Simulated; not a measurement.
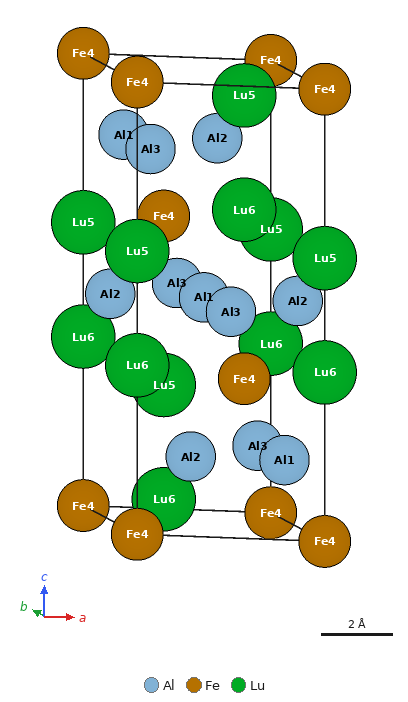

Fig. 1: The structure (spheres-only view of the cell 3 times as large as that of the calculation, set on its symmetry axes, seen slightly off an axis; atoms are numbered from 1 in the order of the input). An atom can appear more than once, as a periodic image.

# Lu2Al3Fe: single-point calculation

System: Lu2Al3Fe (R-3m, 6 atoms in the cell).
Method: DFT PBEsol, scalar-relativistic, plane waves, PAW, spin-polarised.

The structure derives from a Materials Project entry. Figures and captions count atoms from 1; the log counts them from 0 in places.

**The input**
```yaml
crystal:
  lattice:
    - [2.72678374, 1.57430933, 4.31161914]
    - [-2.72678374, 1.57430933, 4.31161914]
    - [0.0, -3.14861866, 4.31161914]
  atoms:
    - { symbol: Al, position: [0.0, 0.5, 0.0] }
    - { symbol: Al, position: [0.5, 0.0, 0.0] }
    - { symbol: Al, position: [0.0, 0.0, 0.5] }
    - { symbol: Fe, position: [0.0, 0.0, 0.0], spin: 2.5 }
    - { symbol: Lu, position: [0.62629238, 0.62629238, 0.62629238] }
    - { symbol: Lu, position: [0.37370762, 0.37370762, 0.37370762] }
basis:
  ecutwfc: 420
kpoints:
  mp_grid: { grid: [6, 6, 6] }
hamiltonian:
  xc: pbesol
scf:
  occupations: { method: gaussian, width: 0.1 }
  lower_state_search: "off"
output:
  forces: true
  stress: true
  eigenvalues: true
  populations: true
magnetization:
  spin_polarized: true
```

Command:
```bash
dft run input.yaml --threads 8 --pin off --max-ram 14336MiB --backend cpu --events-out ev --progress --plain --runs-dir out
```

**The program's output**
```
Lu: projections on atomic orbitals take those of the free atom [Kr 4d10] 4f14 5s2 5p6 5d1 6s2, of charge +0.00 (hamiltonian.pseudopotentials.projection_atoms); the dataset's partial waves leave at most 5.1e-5 of an orbital's norm unspanned inside its sphere
Engine: dft, aarch64-unknown-linux-gnu
Pseudopotentials: kind: paw
Pseudopotential: Al, paw, valence charge 3, recommended cutoff 420 eV (normal), Al.paw
Pseudopotential: Fe, paw, valence charge 16, recommended cutoff 420 eV (normal), Fe.paw
Pseudopotential: Lu, paw, valence charge 25, recommended cutoff 420 eV (normal), Lu.paw
Functional definition: PBEsol
  exchange = pbesol_x
  correlation = pbesol_c
Crystal: 6 atoms, lattice volume = 111.054 Å³
Basis set: ecut = 420 eV, 2157 PW (Γ), exchange–correlation on 72×72×72 points (8 copies of the dense FFT grid, shifted against one another)
Bands: 47, of which v1, the nominal top of the filled ones, is band 38 counted from 1 (37 counted from 0)
Symmetry: 12 space group operations
Space group: R-3m (ITA 166), of the structure as read, at distance tolerance 4.8e-5 Å
Magnetic group: BNS 166.97 (UNI 1327), of the structure as read, at distance tolerance 4.8e-5 Å
k-points: 32 of 216
Non-local potential: Al, projectors of the file, l = 0: 2, l = 1: 2, l = 2: 1
Non-local potential: Fe, projectors of the file, l = 0: 3, l = 1: 2, l = 2: 3, l = 3: 1
Non-local potential: Lu, projectors of the file, l = 0: 3, l = 1: 2, l = 2: 2, l = 3: 3
PAW form: soft (Blöchl's): semilocal exchange-correlation on the pseudo side does not see the compensation charge
PAW frozen core: Al, regenerated for the run's functional, and the local potential with it (the file was generated under x = pbe(κ = 0.804, μ = 0.2195149727645171), c = pbe(β = 0.06672455060314922))
PAW frozen core: Fe, regenerated for the run's functional, and the local potential with it (the file was generated under x = pbe(κ = 0.804, μ = 0.2195149727645171), c = pbe(β = 0.06672455060314922))
PAW frozen core: Lu, regenerated for the run's functional, and the local potential with it (the file was generated under x = pbe(κ = 0.804, μ = 0.2195149727645171), c = pbe(β = 0.06672455060314922))
PAW one-centre angular grid: Al, 110 points (default); XC on 64 Gauss nodes
PAW one-centre angular grid: Fe, 590 points (default); XC on 64 Gauss nodes
PAW one-centre angular grid: Lu, 590 points (default); XC on 64 Gauss nodes
Initial density: superposition of atomic densities (chi_scale 0.1, normalization cell)
Starting moments: Σ|m| = 2.5 μB on 1 of 6 sites
Initial wavefunctions: pseudopotential atomic-orbital guess
Functional: x = pbesol(κ = 0.804, μ = 0.12345679012345678), c = pbesol(β = 0.046)
SCF iter   1: F=—  HF=-35249.699290 eV  |F-HF|=—  |Δ(HF+E_count)|=         —  Δρ=1.05e-1 (↑1.96e-2 ↓1.05e-1)  dr2=2.56e1  dr2_m=2.39e0  M=0.853 μB ∫|m|=1.287 μB  β_m=0.30  ethr=3.10e-3  ⟨swp⟩=9.9  Hψ=15518  notcnv=0  defer=7
preconditioner: auto → Kerker (q_TF=auto, 2.556 Å⁻¹)  [metal: Δε(μ)=0.023 eV  Ē_g=10.002 eV  σ=0.100 eV  W_gap=0.13  n_scr=26 (ndim 8)  ℏωp=28.0 eV  f_vac=0.000  D(μ)=3.47/eV (n_scr^D=26)]
spin=Collinear: Kerker preconditioning applied to the charge; magnetization (m = ρ↑ − ρ↓) channel mixes plain (no charge-response kernel on spin).
SCF iter   2: F=—  HF=-35250.468738 eV  |F-HF|=—  |Δ(HF+E_count)|=   7.69e-1  Δρ=9.67e-2 (↑9.67e-2 ↓9.49e-2)  dr2=3.80e1  dr2_m=5.92e-2  M=2.311 μB ∫|m|=2.566 μB  β_m=1.00  ethr=3.10e-3  ⟨swp⟩=5.2  Hψ=7591  notcnv=0  defer=190
SCF iter   3: F=—  HF=-35248.309400 eV  |F-HF|=—  |Δ(HF+E_count)|=    2.16e0  Δρ=2.02e-2 (↑1.22e-2 ↓2.02e-2)  dr2=2.23e0  dr2_m=1.09e-1  M=1.667 μB ∫|m|=2.197 μB  β_m=0.30  ethr=3.10e-3  ⟨swp⟩=4.2  Hψ=7358  notcnv=0  defer=174
SCF iter   4: F=—  HF=-35247.894730 eV  |F-HF|=—  |Δ(HF+E_count)|=   4.15e-1  Δρ=1.33e-2 (↑1.33e-2 ↓4.11e-3)  dr2=1.27e-1  dr2_m=3.58e-2  M=1.887 μB ∫|m|=2.465 μB  β_m=1.00  ethr=2.98e-3  ⟨swp⟩=4.0  Hψ=6988  notcnv=0  defer=172
SCF iter   5: F=—  HF=-35247.848412 eV  |F-HF|=—  |Δ(HF+E_count)|=   4.63e-2  Δρ=5.46e-3 (↑3.15e-3 ↓5.46e-3)  dr2=9.49e-2  dr2_m=3.66e-3  M=1.853 μB ∫|m|=2.538 μB  β_m=1.00  ethr=1.69e-4  ⟨swp⟩=3.1  Hψ=8760  notcnv=0  defer=160
SCF iter   6: F=—  HF=-35247.850875 eV  |F-HF|=—  |Δ(HF+E_count)|=   2.46e-3  Δρ=5.18e-3 (↑1.31e-3 ↓5.18e-3)  dr2=4.64e-2  dr2_m=6.11e-3  M=1.736 μB ∫|m|=2.480 μB  β_m=0.30  ethr=1.27e-4  ⟨swp⟩=2.0  Hψ=5548  notcnv=0  defer=160
SCF iter   7: F=—  HF=-35247.853605 eV  |F-HF|=—  |Δ(HF+E_count)|=   2.73e-3  Δρ=1.12e-3 (↑1.12e-3 ↓1.00e-3)  dr2=1.48e-3  dr2_m=3.13e-4  M=1.770 μB ∫|m|=2.518 μB  β_m=1.00  ethr=6.19e-5  ⟨swp⟩=1.8  Hψ=3401  notcnv=0  defer=159
SCF iter   8: F=—  HF=-35247.855623 eV  |F-HF|=—  |Δ(HF+E_count)|=   2.02e-3  Δρ=7.85e-4 (↑6.10e-4 ↓7.85e-4)  dr2=2.68e-3  dr2_m=3.88e-5  M=1.747 μB ∫|m|=2.516 μB  β_m=0.30  ethr=1.97e-6  ⟨swp⟩=3.0  Hψ=6786  notcnv=0  defer=159
SCF iter   9: F=—  HF=-35247.856850 eV  |F-HF|=—  |Δ(HF+E_count)|=   1.23e-3  Δρ=1.28e-3 (↑3.15e-4 ↓1.28e-3)  dr2=2.04e-3  dr2_m=4.29e-4  M=1.767 μB ∫|m|=2.537 μB  β_m=1.00  ethr=1.97e-6  ⟨swp⟩=2.3  Hψ=5416  notcnv=0  defer=159
SCF iter  10: F=—  HF=-35247.857028 eV  |F-HF|=—  |Δ(HF+E_count)|=   1.78e-4  Δρ=1.84e-4 (↑1.31e-4 ↓1.84e-4)  dr2=4.01e-5  dr2_m=1.26e-5  M=1.757 μB ∫|m|=2.540 μB  β_m=0.30  ethr=1.97e-6  ⟨swp⟩=2.3  Hψ=5251  notcnv=0  defer=159
SCF iter  11: F=—  HF=-35247.857585 eV  |F-HF|=—  |Δ(HF+E_count)|=   5.57e-4  Δρ=3.19e-4 (↑1.71e-4 ↓3.19e-4)  dr2=9.72e-5  dr2_m=4.37e-5  M=1.761 μB ∫|m|=2.545 μB  β_m=1.00  ethr=5.34e-8  ⟨swp⟩=3.1  Hψ=7202  notcnv=0  defer=159
SCF iter  12: F=—  HF=-35247.857784 eV  |F-HF|=—  |Δ(HF+E_count)|=   1.98e-4  Δρ=1.58e-4 (↑1.58e-4 ↓9.67e-5)  dr2=3.44e-5  dr2_m=6.55e-6  M=1.757 μB ∫|m|=2.548 μB  β_m=1.00  ethr=5.34e-8  ⟨swp⟩=2.3  Hψ=5568  notcnv=0  defer=159
SCF iter  13: F=—  HF=-35247.857954 eV  |F-HF|=—  |Δ(HF+E_count)|=   1.71e-4  Δρ=1.44e-4 (↑1.44e-4 ↓1.26e-4)  dr2=1.08e-6  dr2_m=1.83e-5  M=1.758 μB ∫|m|=2.552 μB  β_m=1.00  ethr=4.58e-8  ⟨swp⟩=2.4  Hψ=5307  notcnv=0  defer=159
SCF iter  14: F=—  HF=-35247.858040 eV  |F-HF|=—  |Δ(HF+E_count)|=   8.57e-5  Δρ=1.11e-4 (↑1.11e-4 ↓6.80e-5)  dr2=5.02e-6  dr2_m=7.76e-6  M=1.759 μB ∫|m|=2.555 μB  β_m=1.00  ethr=1.43e-9  ⟨swp⟩=3.0  Hψ=7707  notcnv=0  defer=159
SCF iter  15: F=—  HF=-35247.858104 eV  |F-HF|=—  |Δ(HF+E_count)|=   6.43e-5  Δρ=1.93e-4 (↑7.07e-5 ↓1.93e-4)  dr2=2.59e-5  dr2_m=1.75e-5  M=1.762 μB ∫|m|=2.559 μB  β_m=1.00  ethr=1.43e-9  ⟨swp⟩=2.5  Hψ=5491  notcnv=0  defer=159
SCF iter  16: F=—  HF=-35247.858137 eV  |F-HF|=—  |Δ(HF+E_count)|=   3.27e-5  Δρ=1.28e-4 (↑3.72e-5 ↓1.28e-4)  dr2=1.38e-5  dr2_m=6.68e-6  M=1.763 μB ∫|m|=2.561 μB  β_m=0.30  ethr=1.43e-9  ⟨swp⟩=2.8  Hψ=5385  notcnv=0  defer=159
Mixer restart at iter 16: flushing history
spin-set hold released at iteration 16 (site moments' squared step at or under half its running peak, from the soft ceiling on): the magnetisation degrees of freedom join the quasi-Newton model from the next iteration; the mixer history was flushed
SCF iter  17: F=—  HF=-35247.858178 eV  |F-HF|=—  |Δ(HF+E_count)|=   4.12e-5  Δρ=1.34e-4 (↑1.34e-4 ↓3.73e-5)  dr2=9.60e-6  dr2_m=7.07e-6  M=1.763 μB ∫|m|=2.562 μB  β_m=0.64  ethr=1.43e-9  ⟨swp⟩=2.8  Hψ=6157  notcnv=0  defer=159
SCF iter  18: F=—  HF=-35247.858228 eV  |F-HF|=—  |Δ(HF+E_count)|=   4.93e-5  Δρ=5.64e-4 (↑4.71e-5 ↓5.64e-4)  dr2=4.77e-4  dr2_m=7.41e-5  M=1.770 μB ∫|m|=2.569 μB  β_m=0.26  ethr=1.43e-9  ⟨swp⟩=3.1  Hψ=7590  notcnv=0  defer=159
SCF iter  19: F=—  HF=-35247.858224 eV  |F-HF|=—  |Δ(HF+E_count)|=   4.06e-6  Δρ=1.65e-4 (↑1.65e-4 ↓1.22e-4)  dr2=1.61e-6  dr2_m=2.07e-5  M=1.769 μB ∫|m|=2.570 μB  β_m=0.59  ethr=1.43e-9  ⟨swp⟩=3.2  Hψ=6510  notcnv=0  defer=159
SCF iter  20: F=—  HF=-35247.858231 eV  |F-HF|=—  |Δ(HF+E_count)|=   7.25e-6  Δρ=2.79e-5 (↑1.76e-5 ↓2.79e-5)  dr2=1.79e-6  dr2_m=8.93e-8  M=1.774 μB ∫|m|=2.576 μB  β_m=0.80  ethr=1.43e-9  ⟨swp⟩=3.0  Hψ=6963  notcnv=0  defer=159
SCF iter  21: F=—  HF=-35247.858231 eV  |F-HF|=—  |Δ(HF+E_count)|=   3.83e-8  Δρ=8.98e-6 (↑6.70e-6 ↓8.98e-6)  dr2=1.86e-7  dr2_m=1.27e-8  M=1.775 μB ∫|m|=2.577 μB  β_m=0.88  ethr=1.43e-9  ⟨swp⟩=2.0  Hψ=4151  notcnv=0  defer=159
SCF iter  22: F=—  HF=-35247.858231 eV  |F-HF|=—  |Δ(HF+E_count)|=   7.94e-8  Δρ=7.80e-6 (↑4.69e-6 ↓7.80e-6)  dr2=1.61e-7  dr2_m=8.67e-9  M=1.775 μB ∫|m|=2.577 μB  β_m=0.65  ethr=1.33e-10  ⟨swp⟩=16.7  Hψ=21300  notcnv=0
SCF iter  23: F=—  HF=-35247.858231 eV  |F-HF|=—  |Δ(HF+E_count)|=   6.73e-8  Δρ=1.02e-5 (↑4.59e-6 ↓1.02e-5)  dr2=2.77e-7  dr2_m=1.07e-8  M=1.775 μB ∫|m|=2.577 μB  β_m=0.67  ethr=2.15e-10  ⟨swp⟩=2.9  Hψ=6037  notcnv=0
SCF iter  24: F=-35247.858231 eV  HF=-35247.858231 eV  |F-HF|=9.14e-9  |Δ(HF+E_count)|=   2.30e-8  Δρ=1.62e-6 (↑8.23e-7 ↓1.62e-6)  dr2=6.07e-9  dr2_m=4.79e-10  M=1.775 μB ∫|m|=2.577 μB  ethr=1.33e-10  ⟨swp⟩=4.2  Hψ=14122  notcnv=0
SCF 1 converged in 24 iterations: F = -35247.858231 eV  dr2 = 6.07e-9
  greatest PAW one-centre occupation: 1.002 electrons in one spin orbital (limit 2), on the Fe atom at site 3 (counted from 0), in its partial waves of l = 1
```

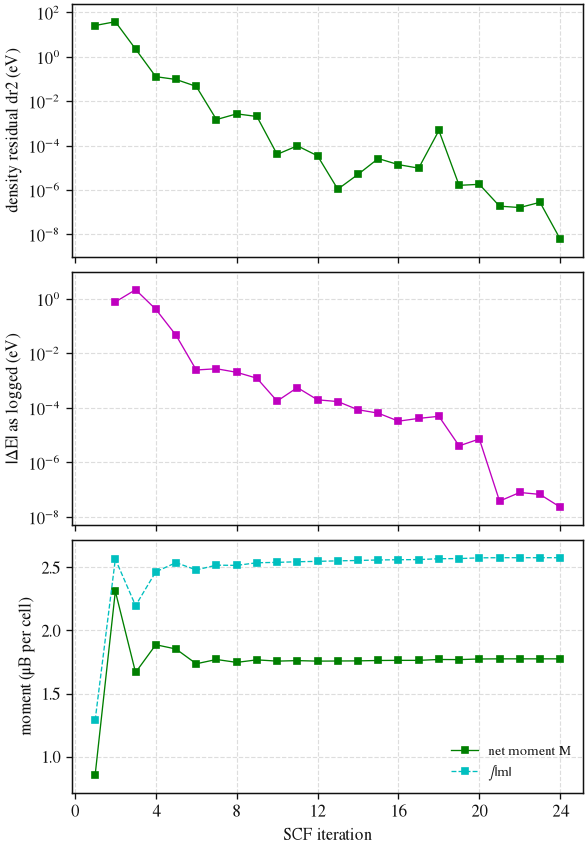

Fig. 2: Convergence of the self-consistent field: density residual dr2, size of the energy change and magnetic moment against the SCF iteration. The residual falls unevenly and jumps up by a factor of two or more 4 times on the way down. The net moment goes from 0.9 to 1.8 μB per cell, with excursions between 0.9 and 2.3 on the way.

```
SCF converged after 24 iterations
Magnetization: 1.7751 μB (38.3876 up, 36.6124 down)
Absolute magnetization: 2.5830 μB (∫|ρ↑−ρ↓|, with the PAW one-centre terms)
Spin contamination: 0.3269 ħ² per cell (⟨S²⟩ above its minimum at these occupations)
Per-site moments (μB) at R_I (Å): [(-0.014558862320659605, 1.101148237828919), (-0.014558862320659347, 1.101148237828919), (-0.01455886232065938, 1.101148237828919), (1.9993439086930238, 1.101148237828919), (-0.046159627945078115, 1.2814334917845935), (-0.04615962794507753, 1.2814334917845933)]
Free energy (F): -35247.858231 eV
Harris-Foulkes:  -35247.858231 eV  (|F-HF|=9.14e-9)
Internal energy: -35247.831150 eV  (E = F + TS)
E sigma→0 (E₀):  -35247.844690 eV
Entropy (-TS):   -0.027081 eV (-4.514 meV/atom)
Fermi energy:    12.402838 eV
--- Per-component energies (eV) ---
  E_band       = -297.596971
  E_kinetic    = 1259.634088
  E_local      = -17967.162944  (includes V_loc(G=0)·N_el)
  E_nonlocal   = 1415.043213
  E_hartree    = 7680.698215
  E_xc         = -668.845152
  E_vxc        = -754.579267  (∫ρ·V_xc dr)
  E_paw        = -17211.040313  (= ΣΔE_a)
  E_vpaw       = 388.067834  (= ΣTr[D̂ρ^β])
  E_aug_tail   = 0.000868  (compensation charges beyond the density's cutoff)
  E_ewald      = -9758.780078
  E_core_change = 2.620954  (= ΣΔE_core)
  E_smearing   = -0.027081  (= −TS)
  E_closure    = -0.000000  (closes the sum)
  Σ components = -35247.858231   (vs F -35247.858231, Δ=0.00e0)
--- Forces (eV/Å), atoms counted from 1 ---
  atom   1  Al    -0.00000000    -0.00000000     0.00000000
  atom   2  Al     0.00000000    -0.00000000     0.00000000
  atom   3  Al     0.00000000     0.00000000     0.00000000
  atom   4  Fe     0.00000000    -0.00000000     0.00000000
  atom   5  Lu     0.00000000     0.00000000     0.04947260
  atom   6  Lu    -0.00000000    -0.00000000    -0.04947260
  max |Σ_I F_I| component: 2.89e-19 eV/Å
--- Stress (GPa, compression-positive) ---
       -4.051709       0.000000      -0.000000
        0.000000      -4.051709      -0.000000
       -0.000000      -0.000000      -4.765957
  P = ⅓ Tr σ = -4.2898 GPa (-42.898 kbar)
--- Band table (eV; the first three rows and the last of 64) ---
  k-point 0 ↑: bands = ["-75.0689", "-43.4949", "-43.4587", "-41.3920", "-41.1847", "-41.1847", "-14.3615", "-14.2533", "-14.2533", "-14.1342", "-14.0531", "-14.0531", "3.2598", "7.6411", "7.6411", "7.6455", "7.6655", "7.6655", "7.6973", "7.6990", "7.7009", "7.7178", "7.7178", "7.7260", "7.7260", "7.7394", "7.7607", "8.9834", "8.9834", "9.2886", "9.8881", "10.0642", "10.0642", "10.5762", "10.5762", "10.7159", "11.3002", "11.3002", "11.5990", "11.9059", "11.9059", "13.9939", "15.8244", "15.9825", "15.9825", "17.1559", "17.1559"]
  k-point 1 ↑: bands = ["-75.0689", "-43.4932", "-43.4604", "-41.3920", "-41.1847", "-41.1847", "-14.3657", "-14.2591", "-14.2568", "-14.1252", "-14.0565", "-14.0473", "3.4913", "7.5529", "7.6428", "7.6462", "7.6671", "7.6675", "7.6957", "7.7030", "7.7053", "7.7119", "7.7157", "7.7217", "7.7263", "7.7422", "7.7563", "8.0461", "8.6810", "9.5523", "9.8143", "10.2111", "10.3505", "10.4692", "10.6569", "10.7243", "10.9315", "11.4518", "11.9784", "11.9851", "12.6652", "14.4351", "15.5379", "15.8826", "15.9616", "16.8256", "17.0907"]
  k-point 2 ↑: bands = ["-75.0689", "-43.4892", "-43.4645", "-41.3920", "-41.1847", "-41.1846", "-14.3739", "-14.2698", "-14.2630", "-14.1080", "-14.0631", "-14.0364", "4.1470", "6.5295", "7.6496", "7.6508", "7.6692", "7.6707", "7.6844", "7.7013", "7.7016", "7.7108", "7.7128", "7.7154", "7.7233", "7.7268", "7.7432", "7.7460", "8.3114", "9.4651", "9.5743", "10.2298", "10.2706", "10.4947", "10.9302", "10.9858", "11.1066", "11.7401", "12.2088", "12.5102", "13.1880", "14.6446", "15.6880", "15.9976", "16.0684", "16.5097", "16.6987"]
  k-point 31 ↓: bands = ["-72.8655", "-43.5002", "-43.4852", "-39.1822", "-39.0541", "-39.0541", "-14.3872", "-14.3133", "-14.3133", "-14.1473", "-14.0544", "-14.0544", "4.6649", "6.7691", "7.6582", "7.6582", "7.6600", "7.6622", "7.6622", "7.6719", "7.6785", "7.6955", "7.7057", "7.7057", "7.7162", "7.7162", "7.7468", "7.7524", "8.7185", "9.1647", "9.1647", "10.3140", "10.3140", "11.2583", "11.2583", "11.5431", "12.6409", "12.9459", "12.9459", "13.8728", "13.8728", "14.9166", "14.9166", "16.1696", "16.7758", "16.7758", "17.0209"]
--- Löwdin populations: 6 sites ---
  site symbol       q [e]    m [muB]
     0     Al      3.2331    -0.0279
     1     Al      3.2331    -0.0279
     2     Al      3.2331    -0.0279
     3     Fe     15.4528     2.0526
     4     Lu     24.7802    -0.0903
     5     Lu     24.7802    -0.0903
  spilling = 0.003831 (of n_electrons = 75.000000)
```

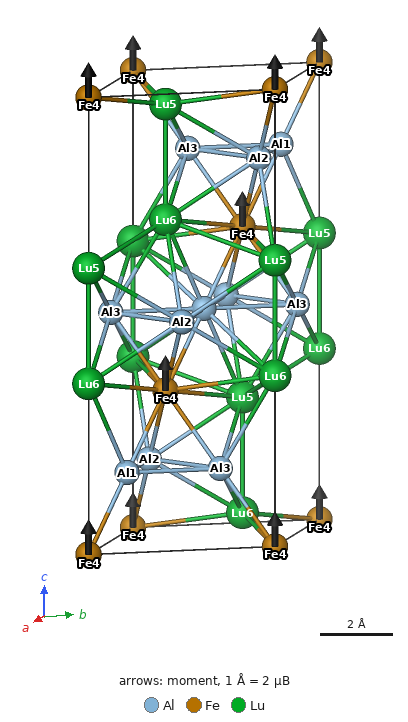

Fig. 3: Magnetic moments of the sites as black arrows (ball-and-stick view of the cell 3 times as large as that of the calculation, set on its symmetry axes, seen slightly off an axis; atoms are numbered from 1 in the order of the input); small moments hardly show. The run is collinear, so the axis drawn is arbitrary. Site moments: Fe4 (2.00 μB). They are counted near the atoms and needn't add up to the moment of the cell.

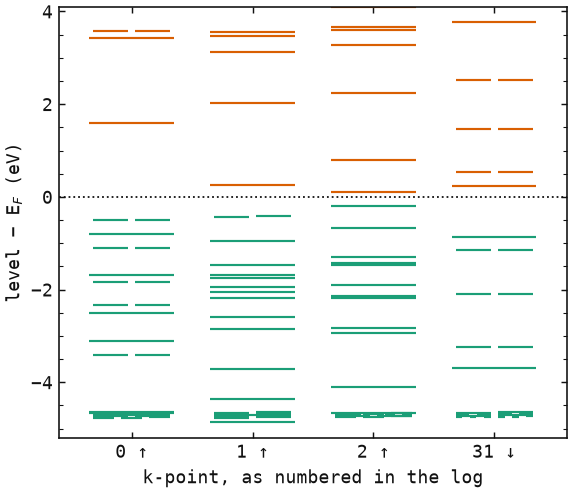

Fig. 4: Kohn–Sham levels near the Fermi level (dotted) at the few k-points that the log prints; levels within 0.02 eV of each other stand side by side. The system is metallic on the full mesh.

**Results in brief**

```json
{"quantity": "outcome", "value": "converged"}
{"quantity": "space group (tolerance 0.01 Å)", "value": "R-3m (166)"}
{"quantity": "electrons treated", "value": "75"}
{"quantity": "free energy", "value": "−35247.8582 eV"}
{"quantity": "Fermi energy", "value": "12.403 eV"}
{"quantity": "gap on the k-point mesh", "value": "none (metallic)"}
{"quantity": "net moment of the cell", "value": "1.78 μB"}
{"quantity": "integrated absolute moment", "value": "2.58 μB"}
{"quantity": "pressure", "value": "−4.29 GPa"}
{"quantity": "largest force (length of the vector)", "value": "0.049 eV/Å"}
{"quantity": "hardware", "value": "8 threads of Arm Neoverse V1, 24 GiB of memory available, shared host"}
{"quantity": "wall time", "value": "9.3 s (CPU time 68 s)"}
{"quantity": "peak memory", "value": "0.74 GiB"}
```

**Notes**

The electronic state found may not be the lowest one.
